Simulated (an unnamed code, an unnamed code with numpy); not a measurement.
# AlP: band edges, effective masses and transport, part 2 of 2

Wanted: the gap, valleys, effective masses and constant-relaxation-time transport of AlP.

unnamed code; DFT LDA, scalar-relativistic, plane waves, norm-conserving pseudopotentials.

So far, gap on the ground-state mesh (eV): 1.44 in steps 2, 3 and 5.

The database entry behind the starting cell differs from later determinations by our own check (0.1 to 0.3 % short, probably kX units), so it need not match the best structure at ambient conditions.

## (6) Transport from the interpolated bands

Boltzmann transport with one relaxation time: doping only moves the chemical potential, and τ drops out of the Seebeck and Hall coefficients.

This step: DFT LDA, scalar-relativistic, plane waves, norm-conserving pseudopotentials (unnamed code with numpy post-processing).

This step gave:

- hole density-of-states mass at 300 K: 2.18 m_e, all valleys
- electron density-of-states mass at 300 K: 0.766 m_e, all valleys; rough where light
- gap used: 1.445 eV

Rigid bands, constant relaxation time; rows that the mesh does not resolve are left out; x, y and z agree. Transport, by row, the first 40 of 48 rows:

| T (K) | doping (cm^-3, + holes) | mu - E_VBM (eV) | S x (uV/K) | sigma/tau x (1/(Ω m s)) | kappa_e/tau x (W/(m K s)) | S² sigma/tau x (W/(m K² s)) | R_H, B along z (cm³/C) | Lorenz number (1e-8 V²/K²) | conductivity mass (m_e) | minority/majority carriers | mean S with tau ~ 1/DOS (uV/K) |
| --- | --- | --- | --- | --- | --- | --- | --- | --- | --- | --- | --- |
| 300 | -1.00e21 | 1.851 | -28.5 | 6.42e19 | 4.67e14 | 5.20e10 | -0.00466 | 2.42 | 0.439 | 6.60e-33 | -11 |
| 300 | -3.00e20 | 1.643 | -52.5 | 2.21e19 | 1.55e14 | 6.11e10 | -0.0181 | 2.33 | 0.382 | 6.60e-29 | -27.2 |
| 300 | -1.00e20 | 1.54 | -98.2 | 8.05e18 | 5.19e13 | 7.77e10 | -0.0563 | 2.15 | 0.35 | 1.10e-26 | -63.1 |
| 300 | -3.00e19 | 1.476 | -175.9 | 2.51e18 | 1.47e13 | 7.76e10 | -0.189 | 1.95 | 0.337 | 4.40e-25 | -134.8 |
| 300 | -1.00e19 | 1.437 | -262.1 | 8.44e17 | 4.73e12 | 5.80e10 | -0.57 | 1.87 | 0.334 | 5.90e-24 | -216.4 |
| 300 | -3.00e18 | 1.402 | -362.8 | 2.54e17 | 1.40e12 | 3.34e10 | -1.9 | 1.84 | 0.333 | 7.50e-23 | -314.8 |
| 300 | -1.00e18 | 1.373 | -456.5 | 8.47e16 | 4.64e11 | 1.76e10 | -5.71 | 1.83 | 0.333 | 7.10e-22 | -407.8 |
| 300 | -1.00e17 | 1.312 | -654.5 | 8.47e15 | 4.63e10 | 3.63e9 | -57.1 | 1.82 | 0.333 | 7.20e-20 | -605.5 |
| 300 | 1.00e17 | 0.173 | 812 | 5.20e15 | 2.58e10 | 3.43e9 | 60 | 1.65 | 0.542 | 7.20e-20 | 760 |
| 300 | 1.00e18 | 0.1134 | 613.6 | 5.20e16 | 2.58e11 | 1.96e10 | 5.99 | 1.65 | 0.542 | 7.20e-22 | 561.8 |
| 300 | 3.00e18 | 0.0848 | 519 | 1.56e17 | 7.74e11 | 4.20e10 | 2 | 1.65 | 0.542 | 7.90e-23 | 467.7 |
| 300 | 1.00e19 | 0.053 | 415.5 | 5.21e17 | 2.59e12 | 9.00e10 | 0.596 | 1.65 | 0.541 | 7.00e-24 | 365.8 |
| 300 | 3.00e19 | 0.0228 | 321.6 | 1.57e18 | 7.80e12 | 1.62e11 | 0.197 | 1.66 | 0.538 | 7.20e-25 | 276 |
| 300 | 1.00e20 | -0.0144 | 220.3 | 5.27e18 | 2.66e13 | 2.56e11 | 0.0574 | 1.68 | 0.535 | 5.10e-26 | 185.9 |
| 300 | 3.00e20 | -0.0597 | 132 | 1.56e19 | 8.58e13 | 2.72e11 | 0.0181 | 1.83 | 0.542 | 3.00e-27 | 110.9 |
| 300 | 1.00e21 | -0.1508 | 60.6 | 4.75e19 | 3.23e14 | 1.75e11 | 0.00492 | 2.27 | 0.593 | 2.60e-29 | 37.6 |
| 600 | -1.00e21 | 1.843 | -57 | 6.39e19 | 9.13e14 | 2.08e11 | -0.0046 | 2.38 | 0.441 | 8.30e-17 | -25 |
| 600 | -3.00e20 | 1.63 | -101.5 | 2.16e19 | 2.84e14 | 2.23e11 | -0.0178 | 2.19 | 0.391 | 1.70e-14 | -59.3 |
| 600 | -1.00e20 | 1.516 | -168.6 | 7.69e18 | 9.25e13 | 2.19e11 | -0.0553 | 2 | 0.366 | 4.70e-13 | -120 |
| 600 | -3.00e19 | 1.43 | -260.6 | 2.37e18 | 2.71e13 | 1.61e11 | -0.187 | 1.9 | 0.356 | 8.10e-12 | -209.1 |
| 600 | -1.00e19 | 1.366 | -351.7 | 7.98e17 | 8.92e12 | 9.87e10 | -0.561 | 1.86 | 0.353 | 8.40e-11 | -299 |
| 600 | -3.00e18 | 1.301 | -454.2 | 2.40e17 | 2.67e12 | 4.95e10 | -1.87 | 1.85 | 0.352 | 9.80e-10 | -401.1 |
| 600 | -1.00e18 | 1.244 | -548.5 | 8.00e16 | 8.87e11 | 2.41e10 | -5.62 | 1.85 | 0.352 | 8.90e-9 | -495.2 |
| 600 | -1.00e17 | 1.125 | -746.8 | 8.01e15 | 8.87e10 | 4.47e9 | -56.2 | 1.85 | 0.352 | 9.00e-7 | -693.4 |
| 600 | 1.00e17 | 0.4046 | 886.6 | 5.00e15 | 4.98e10 | 3.93e9 | 54 | 1.66 | 0.564 | 9.00e-7 | 849.2 |
| 600 | 1.00e18 | 0.2855 | 688.2 | 5.00e16 | 4.98e11 | 2.37e10 | 5.4 | 1.66 | 0.564 | 9.00e-9 | 650.8 |
| 600 | 3.00e18 | 0.2286 | 593.6 | 1.50e17 | 1.49e12 | 5.28e10 | 1.8 | 1.66 | 0.564 | 9.90e-10 | 556.2 |
| 600 | 1.00e19 | 0.1659 | 489.9 | 5.00e17 | 4.99e12 | 1.20e11 | 0.539 | 1.66 | 0.564 | 8.90e-11 | 452.8 |
| 600 | 3.00e19 | 0.1078 | 395.6 | 1.50e18 | 1.50e13 | 2.34e11 | 0.179 | 1.67 | 0.564 | 9.60e-12 | 359 |
| 600 | 1.00e20 | 0.0409 | 293 | 4.97e18 | 5.09e13 | 4.27e11 | 0.0532 | 1.71 | 0.567 | 7.90e-13 | 257.9 |
| 600 | 3.00e20 | -0.0292 | 202.2 | 1.47e19 | 1.59e14 | 6.00e11 | 0.0173 | 1.8 | 0.576 | 6.80e-14 | 169.1 |
| 600 | 1.00e21 | -0.1375 | 115.5 | 4.63e19 | 5.73e14 | 6.17e11 | 0.00489 | 2.06 | 0.609 | 2.50e-15 | 83.1 |
| 900 | -1.00e21 | 1.83 | -84.7 | 6.34e19 | 1.33e15 | 4.55e11 | -0.00452 | 2.33 | 0.444 | 2.70e-11 | -40.9 |
| 900 | -3.00e20 | 1.607 | -143.6 | 2.10e19 | 4.03e14 | 4.33e11 | -0.0173 | 2.13 | 0.403 | 1.60e-9 | -90.9 |
| 900 | -1.00e20 | 1.475 | -219.9 | 7.35e18 | 1.32e14 | 3.56e11 | -0.0539 | 2 | 0.383 | 2.60e-8 | -163.4 |
| 900 | -3.00e19 | 1.364 | -316.4 | 2.25e18 | 3.92e13 | 2.25e11 | -0.182 | 1.94 | 0.376 | 3.60e-7 | -258.4 |
| 900 | -1.00e19 | 1.273 | -408.9 | 7.55e17 | 1.30e13 | 1.26e11 | -0.548 | 1.92 | 0.373 | 3.50e-6 | -350.4 |
| 900 | -3.00e18 | 1.178 | -511.9 | 2.27e17 | 3.92e12 | 5.95e10 | -1.83 | 1.92 | 0.372 | 4.00e-5 | -453.1 |
| 900 | -1.00e18 | 1.092 | -605.9 | 7.57e16 | 1.36e12 | 2.78e10 | -5.48 | 2 | 0.372 | 3.60e-4 | -547.4 |
| 900 | -1.00e17 | 0.9162 | -759.8 | 8.00e15 | 7.36e11 | 4.62e9 | -50.2 | 10.2 | - | 0.034 | -734.7 |

Mean of the diagonal. Seebeck coefficient against p-type doping:

| p-type doping (cm^-3) | 300 K (μV/K) | 600 K (μV/K) | 900 K (μV/K) |
| --- | --- | --- | --- |
| 1.0e17 | 812 | 887 | 830 |
| 1.0e18 | 614 | 688 | 736 |
| 3.0e18 | 519 | 594 | 643 |
| 1.0e19 | 416 | 490 | 539 |
| 3.0e19 | 322 | 396 | 445 |
| 1.0e20 | 220 | 293 | 342 |
| 3.0e20 | 132 | 202 | 250 |
| 1.0e21 | 60.6 | 116 | 158 |

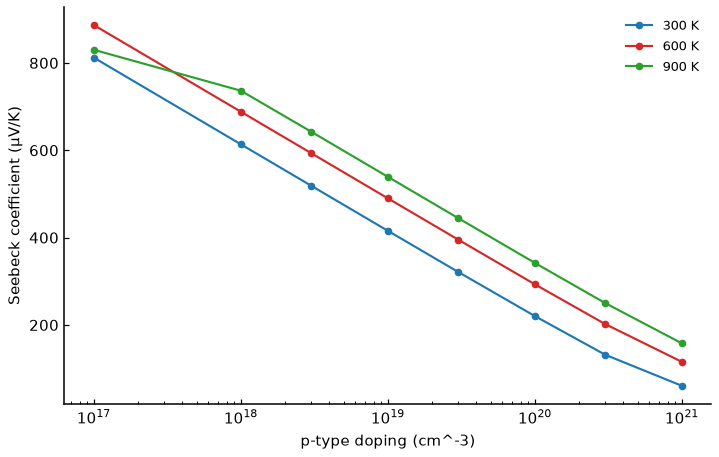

Seebeck coefficient, plotted against p-type doping.

The density of states by energy, zero at the valence-band maximum; read off at these points:

| energy (eV) | density of states (states/eV/cell) |
| --- | --- |
| -1.40 | 1.55 |
| -1.20 | 1.54 |
| -1.06 | 1.61 |
| -1.00 | 1.55 |
| -0.80 | 1.57 |
| -0.60 | 0.946 |
| -0.40 | 0.611 |
| -0.20 | 0.447 |
| 0.00 | 0.025 |
| 0.20 | 0 |
| 0.40 | 0 |
| 0.60 | 0 |
| 0.80 | 0 |
| 1.00 | 0 |
| 1.20 | 0 |
| 1.40 | 0 |
| 1.60 | 0.085 |
| 1.80 | 0.166 |
| 2.00 | 0.256 |
| 2.20 | 0.336 |
| 2.40 | 0.460 |
| 2.60 | 0.592 |
| 2.80 | 0.827 |

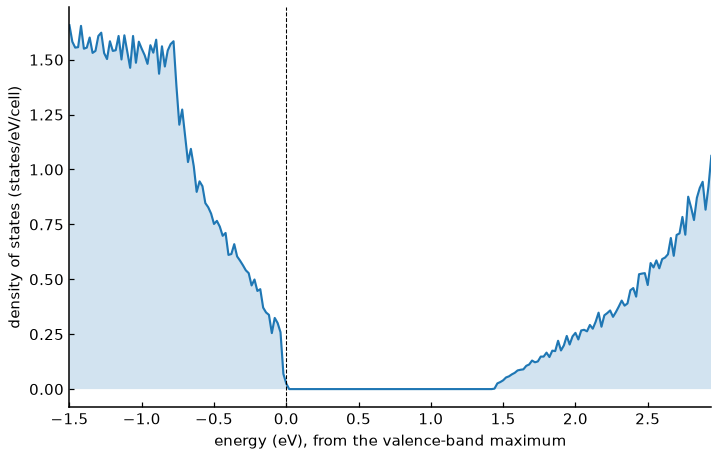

Density of states, plotted against energy.

Settings: bands on 16×16×16 points, 940 star functions (5 a point), sums on 99×99×99; no shift of the gap.

The thermal density-of-states mass of electrons, 0.77 mₑ, agrees with 0.74 mₑ from the curvature and the valley count.

## (7) Results

- gap: 1.445 eV, indirect
- valence-band maximum: Γ
- conduction-band minimum: X
- electron masses (mₑ): 0.241, 0.241, 0.775
- electron valleys: 3
- hole masses along [100], from the top branch down (mₑ): 0.541, 0.541, 0.194
- hole masses along [111], from the top branch down (mₑ): 1.4, 1.4, 0.135
- Seebeck coefficient at 300 K, n-type 1e19 cm⁻³ (x, y, z): -262, -262, -262 µV/K
- Seebeck coefficient at 300 K, p-type 1e19 cm⁻³ (x, y, z): 416, 416, 416 µV/K

In words: AlP has an indirect gap of 1.45 eV at this level, from Γ to X, with conductivity masses of 0.31 mₑ (from the curvature) for electrons and 0.54 mₑ (thermal average) for holes. The conduction valley is strongly anisotropic: its heaviest mass is 3.2 times its lightest. The valence top is 3-fold degenerate, so holes have several branches whose masses depend on direction. At 1e20 cm⁻³ and 300 K the power factor over τ is larger for holes, by a factor of 3.3; equal relaxation times are assumed, which favours heavy bands. Between 1e17 and 1e18 cm⁻³ the Seebeck coefficient of holes falls by 198 µV/K, the (k/e) ln 10 = 198 µV/K a decade of a non-degenerate gas. Semilocal functionals usually give gaps that are too small, and light masses that are too light along with them. The cell is held at the given size, where this functional leaves a pressure of -1.2 GPa; gaps, masses and elastic constants belong to that cell. Without spin–orbit coupling the valence top is threefold; the coupling would split off one band and change the heavy-hole masses.

Wall times in the study that this comes from, which may hold more runs than are used here (unnamed code, LDA, AlP, 2 atoms, cutoff 653.1 eV), all on 4 threads of Arm Neoverse V2, shared host:

| run | k-mesh | dense mesh | wall time |
| --- | --- | --- | --- |
| SCF | 6×6×6 | – | 0.85 s |
| SCF | 8×8×8 | – | 0.77 s |
| SCF, dense-mesh levels and bands, from a saved state | 8×8×8 | 16×16×16 | 3.4 s |
| SCF and states at listed k-points, from a saved state | 8×8×8 | – | 2.4 s |

Each time is that of one step. Some steps read the files of earlier runs, which need not all be listed here.

[Hosts, paths, dates, database ids (printed as entryN), source tags and the programs' standing remarks are cut or masked in the printed files.]
